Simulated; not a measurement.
# C2H3F2N: single points with varied inputs

How do the results and run time of C2H3F2N respond when the settings are drawn wide?

Computed with an electronic-structure code, Gaussian basis. Level: the settings change from run to run.

## 1. The relaxed structure

An earlier PBE0-D4 in a triple-zeta def2 set relaxation fixed the geometry.

8 atoms, charge 0, spin multiplicity 1.

Atoms are counted from 1 here; the program's logs count them from 0.

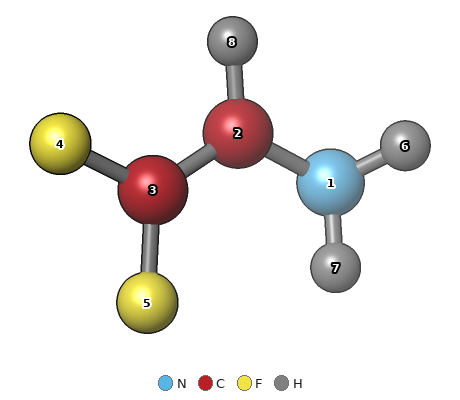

The structure; nitrogen blue, carbon red, fluorine yellow, hydrogen grey; atoms are numbered from 1 in the order of the file.

Geometry (Å):

```
N    -0.4697    0.7421    0.9602
C    -0.1301   -0.4161    0.2572
C     0.2893   -0.4445   -0.9950
F     0.4933   -1.5407   -1.7003
F     0.5192    0.6358   -1.7273
H    -0.1245    0.7404    1.9089
H    -0.1861    1.5900    0.4910
H    -0.2992   -1.3641    0.7495
```

## 2. B97M-V/ANO-RCC-VTZP

Set apart from the defaults: multiplicity 3.

Input file in.yaml:

```yaml
crystal:
  periodic: [false, false, false]
  atoms:
    - {symbol: N, position_ang: [-0.469693, 0.742137, 0.960230]}
    - {symbol: C, position_ang: [-0.130121, -0.416135, 0.257177]}
    - {symbol: C, position_ang: [0.289259, -0.444488, -0.994975]}
    - {symbol: F, position_ang: [0.493334, -1.540654, -1.700312]}
    - {symbol: F, position_ang: [0.519220, 0.635833, -1.727323]}
    - {symbol: H, position_ang: [-0.124511, 0.740373, 1.908853]}
    - {symbol: H, position_ang: [-0.186084, 1.590016, 0.491035]}
    - {symbol: H, position_ang: [-0.299203, -1.364083, 0.749515]}
basis:
  gaussian: {orbitals: ANO-RCC-VTZP}
magnetization: {spin_polarized: true, initial_magnetization: 2}
hamiltonian: {xc: {name: B97M-V}}
output: {forces: true}
```

Run with:

```
> dft run in.yaml --threads 2 --pin off --events-out ev --progress --plain --max-ram 4352MiB
```

The log of the run, shortened:

```text
Functional definition: B97M-V
  name "B97M-V"
  cite "Mardirossian & Head-Gordon, J. Chem. Phys. 142, 074111 (2015) doi:10.1063/1.4907719"
  cite "Becke, J. Chem. Phys. 107, 8554 (1997) doi:10.1063/1.475007"
  cite "Vydrov & Van Voorhis, J. Chem. Phys. 133, 244103 (2010) doi:10.1063/1.3521275"
  # Of w^i u^j: cxij and so on, Table III.
[...]
  gx(w, u) = cx00 + cx01*u + cx02*u^2 + (cx10 + cx11*u)*w
  gss(w, u) = css00 + css02*u^2 + css10*w + (css32*w^3 + css42*w^4)*u^2
  gos(w, u) = cos00 + cos01*u + cos03*u^3 + cos10*w + cos32*w^3*u^2
[...]
      + integral(e_c_pw_mod_opposite_spin*gos(b97_w_opposite, b97_u_opposite)) + vv10(b, c)
1258 factors; their error is unknown
[...]
mean field -9049.57291767 eV, -332.5656707037 hartree, gradient 1.5e-5 eV, S^2 2.005911; 5 other end points of the search recorded, 0 dependent functions left out
[...]
reference -9049.57300782 eV, -332.5656740164 hartree; 21, 19 occupied and 171, 173 virtual orbitals, 1258 factors
Total energy: -9049.57300782 eV, -332.5656740164 hartree
Relativity: scalar
Atom 0 at    -0.469693     0.742137     0.960230 Å, force     1.425125    -1.797165    -1.864377 eV/Å
Atom 1 at    -0.130121    -0.416135     0.257177 Å, force    -4.116659     0.462351     6.601849 eV/Å
Atom 2 at     0.289259    -0.444488    -0.994975 Å, force     4.236304     0.424841    -6.287938 eV/Å
Atom 3 at     0.493334    -1.540654    -1.700312 Å, force    -0.432632     0.292602     0.637842 eV/Å
Atom 4 at     0.519220     0.635833    -1.727323 Å, force    -1.019960    -0.092238    -0.101704 eV/Å
Atom 5 at    -0.124511     0.740373     1.908853 Å, force    -0.151862     0.048496     1.137467 eV/Å
Atom 6 at    -0.186084     1.590016     0.491035 Å, force     0.044479     0.387556    -0.171478 eV/Å
Atom 7 at    -0.299203    -1.364083     0.749515 Å, force     0.015205     0.273557     0.048340 eV/Å
Dipole moment:     0.079761    -0.157319    -0.028655 e Å
```

It took 1.8 min on 2 threads of Intel Xeon at 2.50GHz, shared host; peak memory 0.8 GiB.

Largest force 7.794 eV/Å, dipole 0.86 D, ⟨S²⟩ 2.006.

## 3. B2GP-PLYP/def2-SVPD

This run has atoms shaken by 0.03 Å, a point charge of 0.50 e beside it, high accuracy, the search for lower states set to full.

Input file in.yaml:

```yaml
crystal:
  periodic: [false, false, false]
  atoms:
    - {symbol: N, position_ang: [-0.476292, 0.794117, 1.017396]}
    - {symbol: C, position_ang: [-0.129920, -0.415334, 0.200893]}
    - {symbol: C, position_ang: [0.248564, -0.435038, -1.030757]}
    - {symbol: F, position_ang: [0.502807, -1.516326, -1.742402]}
    - {symbol: F, position_ang: [0.584392, 0.641254, -1.726082]}
    - {symbol: H, position_ang: [-0.136078, 0.716680, 1.917735]}
    - {symbol: H, position_ang: [-0.211269, 1.654456, 0.481721]}
    - {symbol: H, position_ang: [-0.341243, -1.359506, 0.762373]}
basis:
  gaussian: {orbitals: def2-SVPD, point_charges: [{charge: 0.50, position_ang: [3.107, -0.724, 0.692]}]}
hamiltonian: {xc: {name: B2GP-PLYP}}
accuracy: high
scf: {lower_state_search: full}
```

Launched as before.

The log of the run, shortened:

```text
Functional definition: B2GP-PLYP
  name "B2GP-PLYP"
  cite "Karton, Tarnopolsky, Lamère, Schatz & Martin, J. Phys. Chem. A 112, 12868 (2008) doi:10.1021/jp801805p"
  cite "Becke, Phys. Rev. A 38, 3098 (1988) doi:10.1103/PhysRevA.38.3098"
  cite "Lee, Yang & Parr, Phys. Rev. B 37, 785 (1988) doi:10.1103/PhysRevB.37.785"
[...]
2671 factors; integrals over basis functions are off by at most 3.4e-9 eV
[...]
mean field -9020.00153849 eV, -331.4789425627 hartree, gradient 1.8e-8 eV, S^2 0.000000; 0 other end points of the search recorded, 0 dependent functions left out
5 core orbitals not correlated: weight in the atoms' cores, before any rotation towards them, 1.000 or more for the frozen orbitals, at most 0.000 for the correlated occupied ones
reference -9020.00155720 eV, -331.4789432505 hartree; 15, 15 occupied and 110, 110 virtual orbitals, 2671 factors
second order -26.13131691 eV of doubles, -0.00000000 eV of singles
Total energy: -9029.40883129 eV, -331.8246541968 hartree
```

It took 18 s on 2 threads of Intel Xeon at 2.50GHz, shared host; peak memory 0.51 GiB.

## 4. BLYP/x2c-TZVPPall

Set apart from the defaults: atoms shaken by 0.03 Å, D3(BJ) dispersion, the search for lower states set to light.

Input file in.yaml:

```yaml
crystal:
  periodic: [false, false, false]
  atoms:
    - {symbol: N, position_ang: [-0.493206, 0.765488, 0.949674]}
    - {symbol: C, position_ang: [-0.127075, -0.411025, 0.265070]}
    - {symbol: C, position_ang: [0.281471, -0.418461, -1.034679]}
    - {symbol: F, position_ang: [0.545457, -1.536985, -1.653137]}
    - {symbol: F, position_ang: [0.551681, 0.717381, -1.689660]}
    - {symbol: H, position_ang: [-0.143761, 0.709321, 1.997335]}
    - {symbol: H, position_ang: [-0.166334, 1.619639, 0.501526]}
    - {symbol: H, position_ang: [-0.324945, -1.364765, 0.744552]}
basis:
  gaussian: {orbitals: x2c-TZVPPall}
hamiltonian: {xc: {name: BLYP}, dispersion: d3bj}
scf: {lower_state_search: light}
```

The command is unchanged.

The log of the run:

```text
Functional definition: BLYP
  name "BLYP"
  cite "Becke, Phys. Rev. A 38, 3098 (1988) doi:10.1103/PhysRevA.38.3098"
  cite "Lee, Yang & Parr, Phys. Rev. B 37, 785 (1988) doi:10.1103/PhysRevB.37.785"
  parameter beta = 0.0042
  parameter a = 0.04918
  parameter b = 0.132
  parameter c = 0.2533
  parameter d = 0.349
  exchange = b88_x(beta = beta)
  correlation = lyp_c(a = a, b = b, c = c, d = d)
1004 factors; their error is unknown
mean field evaluation 1: about -9042.1327 eV, gradient 7.7e1 eV
mean field evaluation 2: about -9002.8047 eV, gradient 1.4e2 eV
mean field evaluation 4: about -9053.7956 eV, gradient 1.4e1 eV
mean field evaluation 8: about -9054.2167 eV, gradient 2.0e-1 eV
mean field evaluation 16: about -9054.1911 eV, gradient 8.2e-4 eV
mean field -9054.19108921 eV, -332.7353853774 hartree, gradient 7.1e-5 eV, S^2 0.000000; 0 other end points of the search recorded, 0 dependent functions left out
reference -9054.19135929 eV, -332.7353953024 hartree; 20, 20 occupied and 177, 177 virtual orbitals, 1004 factors
Total energy: -9054.44372305 eV, -332.7446694996 hartree
Relativity: scalar
```

Wall time 5 s (2 threads of Intel Xeon at 2.50GHz, shared host).

## 5. CCSD(T)/cc-pVDZ

Options: density fitting with def2-universal-jkfit, 1 DIIS vectors, the search for lower states set to light.

Input file in.yaml:

```yaml
crystal:
  periodic: [false, false, false]
  atoms:
    - {symbol: N, position_ang: [-0.469693, 0.742137, 0.960230]}
    - {symbol: C, position_ang: [-0.130121, -0.416135, 0.257177]}
    - {symbol: C, position_ang: [0.289259, -0.444488, -0.994975]}
    - {symbol: F, position_ang: [0.493334, -1.540654, -1.700312]}
    - {symbol: F, position_ang: [0.519220, 0.635833, -1.727323]}
    - {symbol: H, position_ang: [-0.124511, 0.740373, 1.908853]}
    - {symbol: H, position_ang: [-0.186084, 1.590016, 0.491035]}
    - {symbol: H, position_ang: [-0.299203, -1.364083, 0.749515]}
basis:
  gaussian: {orbitals: cc-pVDZ, fitting: {mean_field: def2-universal-jkfit}}
hamiltonian: {xc: {name: HF}}
correlation: {method: ccsd_t, diis_vectors: 1}
scf: {lower_state_search: light}
```

Launched as before.

The log of the run, shortened:

```text
Functional definition: HF
  name "HF"
  cite "Fock, Z. Phys. 61, 126 (1930) doi:10.1007/BF01340294"
  parent pbe
[...]
435 factors; integrals over basis functions are off by at most 2.0e-1 eV
[...]
mean field -9001.13016294 eV, -330.7854323028 hartree, gradient 1.6e-6 eV, S^2 0.000000; 0 other end points of the search recorded, 0 dependent functions left out
5 core orbitals not correlated: weight in the atoms' cores, before any rotation towards them, 1.000 or more for the frozen orbitals, at most 0.000 for the correlated occupied ones
reference -9001.13016294 eV, -330.7854323028 hartree; 15, 15 occupied and 65, 65 virtual orbitals, 435 factors
second order -21.70459816 eV of doubles, -0.00000000 eV of singles
cycle   1  -21.88315386 eV  change   -1.8e-1 eV  update   1.0e-1
[...]
cycle  11  -22.48321374 eV  change    1.9e-6 eV  update   2.7e-5
perturbative correction -0.59051365 eV, -0.0217009764 hartree
Total energy: -9024.20389033 eV, -331.6333761444 hartree
```

It took 9.5 s on 2 threads of Intel Xeon at 2.50GHz, shared host.

T1 0.012.

## 6. RPBE/cc-pVTZ-DK

Options: charge +1, multiplicity 2.

Changes to in.yaml since step 5:

```diff
@@ -12,5 +12,5 @@
 basis:
-  gaussian: {orbitals: cc-pVDZ, fitting: {mean_field: def2-universal-jkfit}}
-hamiltonian: {xc: {name: HF}}
-correlation: {method: ccsd_t, diis_vectors: 1}
-scf: {lower_state_search: light}
+  gaussian: {orbitals: cc-pVTZ-DK}
+total_charge: 1
+magnetization: {spin_polarized: true, initial_magnetization: 1}
+hamiltonian: {xc: {name: RPBE}}
```

Same command.

The log of the run:

```text
Functional definition: RPBE
  name "RPBE"
  cite "Hammer, Hansen & Nørskov, Phys. Rev. B 59, 7413 (1999) doi:10.1103/PhysRevB.59.7413"
  cite "Perdew, Burke & Ernzerhof, Phys. Rev. Lett. 77, 3865 (1996) doi:10.1103/PhysRevLett.77.3865"
  parameter kappa = 0.804
  parameter beta = 0.06672455060314922
  exchange = rpbe_x(kappa = kappa, mu = beta*pi^2/3)
  correlation = pbe_c(beta = beta)
980 factors; their error is unknown
mean field evaluation 1: about -9036.8520 eV, gradient 5.5e1 eV
mean field evaluation 2: about -9024.0772 eV, gradient 7.8e1 eV
mean field evaluation 4: about -9046.6493 eV, gradient 5.0e0 eV
mean field evaluation 8: about -9046.7443 eV, gradient 1.4e-1 eV
mean field evaluation 16: about -9046.7034 eV, gradient 3.1e-3 eV
mean field -9046.70344459 eV, -332.4602195127 hartree, gradient 5.8e-5 eV, S^2 0.752516; 0 other end points of the search recorded, 0 dependent functions left out
reference -9046.70346970 eV, -332.4602204355 hartree; 20, 19 occupied and 172, 173 virtual orbitals, 980 factors
Total energy: -9046.70346970 eV, -332.4602204355 hartree
Relativity: scalar
```

It took 9.1 s on 2 threads of Intel Xeon at 2.50GHz, shared host.

⟨S²⟩ 0.753.

[end of part 1 of 2]
